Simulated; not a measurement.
**SiH4 (singlet): inputs that go wrong at distance Si1–H5 = 2.403 Å**

2 inputs are run for SiH4 (singlet) as typed; the log has to tell whether the result can be used and what must change.

Method: the settings change from run to run; program: unnamed code, Gaussian basis.

22 further runs of the same task are left out: 18 that didn't finish, 4 set aside as unsound or not needed.

### Step 1. The system

The geometry derives from a PBE0/def2-TZVP stationary point (not a proven minimum). One bond is set to the value named and the two fragments are kept rigid.

5 atoms, charge 0, spin multiplicity 1.

Atoms are counted from 1 here; the program's logs count them from 0.

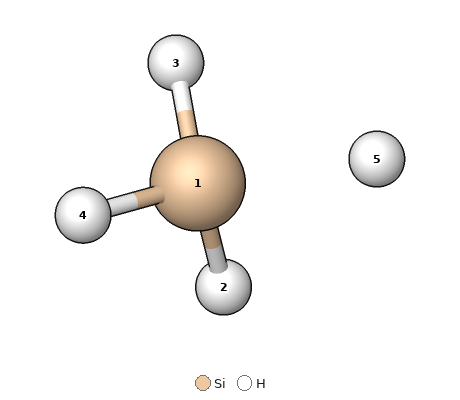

The geometry (silicon light orange, hydrogen white); atoms are numbered from 1 in the order of the file.

As a file:

```
Si   -0.01666    0.01669    0.01656
H     0.83918    0.87544    0.87339
H    -0.87622   -0.83773    0.87401
H    -0.87140    0.87223   -0.84459
H     1.37279   -1.37507   -1.36431
```

### Step 2. Try 1

Contents of in.yaml:

```yaml
crystal:
  periodic: [false, false, false]
  atoms:
    - {symbol: Si, position_ang: [1.139185, 0.875438, 1.173393]}
    - {symbol: H, position_ang: [0.839185, 0.875438, 0.873393]}
    - {symbol: H, position_ang: [-0.876217, -0.837731, 0.874008]}
    - {symbol: H, position_ang: [-0.871395, 0.872228, -0.844587]}
    - {symbol: H, position_ang: [1.372793, -1.375071, -1.364310]}
basis:
  gaussian: {orbitals: 6-31G}
correlation: {method: fic_mrcisd_q, electrons: valence, active_space: {window: {electrons: 4, orbitals: 7}}}
```

On the command line:

```console
$ dft run in.yaml --threads 1 --pin off --events-out ev --progress --plain --max-ram 2393MiB
```

What it wrote, shortened:

```text
Functional definition: HF
  name "HF"
  cite "Fock, Z. Phys. 61, 126 (1930) doi:10.1007/BF01340294"
  parent pbe
[...]
275 factors; integrals over basis functions are off by at most 1.3e-4 eV
[...]
mean field -7819.97860565 eV, -287.3789131857 hartree, gradient 1.1e-6 eV, S^2 0.000000; 6 other end points of the search recorded, 0 dependent functions left out; unrestricted orbitals would lower it
reference -7819.97860565 eV, -287.3789131857 hartree; 9, 9 occupied and 12, 12 virtual orbitals, 275 factors
state -7826.65236516 eV, -287.6241693241 hartree
contracted CI cycle   1: correlation 0.00000000 eV, 0.0000000000 hartree, residual 6.08e0 eV
contracted CI cycle   2: correlation -0.87646833 eV, -0.0322096171 hartree, residual 1.55e0 eV
contracted CI cycle   3: correlation -0.95815118 eV, -0.0352114063 hartree, residual 7.44e-1 eV
contracted CI cycle   4: correlation -0.97856992 eV, -0.0359617813 hartree, residual 4.50e-1 eV
contracted CI cycle   5: correlation -0.98807274 eV, -0.0363110036 hartree, residual 3.50e-1 eV
contracted CI cycle   6: correlation -0.99359718 eV, -0.0365140228 hartree, residual 2.55e-1 eV
contracted CI cycle   7: correlation -0.99633731 eV, -0.0366147207 hartree, residual 1.47e-1 eV
contracted CI cycle   8: correlation -0.99695424 eV, -0.0366373926 hartree, residual 5.95e-2 eV
contracted CI cycle   9: correlation -0.99707111 eV, -0.0366416873 hartree, residual 2.72e-2 eV
contracted CI cycle  10: correlation -0.99711793 eV, -0.0366434081 hartree, residual 2.65e-2 eV
contracted CI cycle  11: correlation -0.99717199 eV, -0.0366453949 hartree, residual 2.69e-2 eV
contracted CI cycle  12: correlation -0.99724139 eV, -0.0366479453 hartree, residual 3.75e-2 eV
contracted CI cycle  13: correlation -0.99756717 eV, -0.0366599172 hartree, residual 1.22e-1 eV
contracted CI cycle  14: correlation -0.99563881 eV, -0.0365890514 hartree, residual 1.94e-1 eV
contracted CI cycle  15: correlation -0.99625625 eV, -0.0366117418 hartree, residual 4.83e-2 eV
contracted CI cycle  16: correlation -0.99632805 eV, -0.0366143805 hartree, residual 2.08e-2 eV
contracted CI cycle  17: correlation -0.99634427 eV, -0.0366149765 hartree, residual 1.08e-2 eV
contracted CI cycle  18: correlation -0.99634862 eV, -0.0366151363 hartree, residual 6.02e-3 eV
contracted CI cycle  19: correlation -0.99634995 eV, -0.0366151854 hartree, residual 3.22e-3 eV
contracted CI cycle  20: correlation -0.99635036 eV, -0.0366152005 hartree, residual 1.72e-3 eV
contracted CI cycle  21: correlation -0.99635047 eV, -0.0366152045 hartree, residual 1.00e-3 eV
state -7826.65236516 eV, -287.6241693241 hartree; corrected -7827.71401769 eV, -287.6631843349 hartree
Total energy: -7827.71401769 eV, -287.6631843349 hartree
```

Run time: 2.2 s. Hardware: 1 thread of Arm Neoverse V1, shared host.

What is wrong: The run converged, which proves nothing about the input. One atom lies on top of another. The shortest distance is 0.42 Å, against 1.48 Å in the geometry of step 1. Its energy belongs to another geometry. Fix: restore its position.

### Step 3. Try 2

Contents of in.yaml:

```yaml
crystal:
  periodic: [false, false, false]
  atoms:
    - {symbol: Si, position_ang: [-0.016665, 0.016693, 0.016562]}
    - {symbol: H, position_ang: [0.839185, 0.875438, 0.873393]}
    - {symbol: H, position_ang: [-0.876217, -0.837731, 0.874008]}
    - {symbol: H, position_ang: [-0.871395, 0.872228, -0.844587]}
    - {symbol: H, position_ang: [1.372793, -1.375071, -1.364310]}
basis:
  gaussian: {orbitals: 6-31G}
correlation: {method: fic_mrcisd_q, electrons: outside_noble_gas, active_space: {window: {electrons: 2, orbitals: 2}, states: [{multiplicity: 1, weights: [0]}]}}
```

Launched as before.

What it wrote:

```text
Error: set 0 asks for 1 states and needs as many positive weights; it has [0.0]
```

Run time: 0.03 s. Hardware: 1 thread of Arm Neoverse V1, shared host.

**Diagnosis.** The run was refused. The list of states asked for (weights, spin or count) can't be met. Cure: mend what the message names.

### Step 4. How the runs ended

```csv
try,level,ended,cause,time
1,"MRCISD+Q(4,7)/6-31G",converged,one atom lies on top of another,2.2 s
2,"MRCISD+Q(2,2)/6-31G",refused,"the list of states asked for (weights, spin or count) can't be met",0.03 s
```

1 converged, 1 refused. The input that converges on a wrong geometry or spin is the dangerous one: no error points at it, so geometry and ⟨S²⟩ have to be checked.
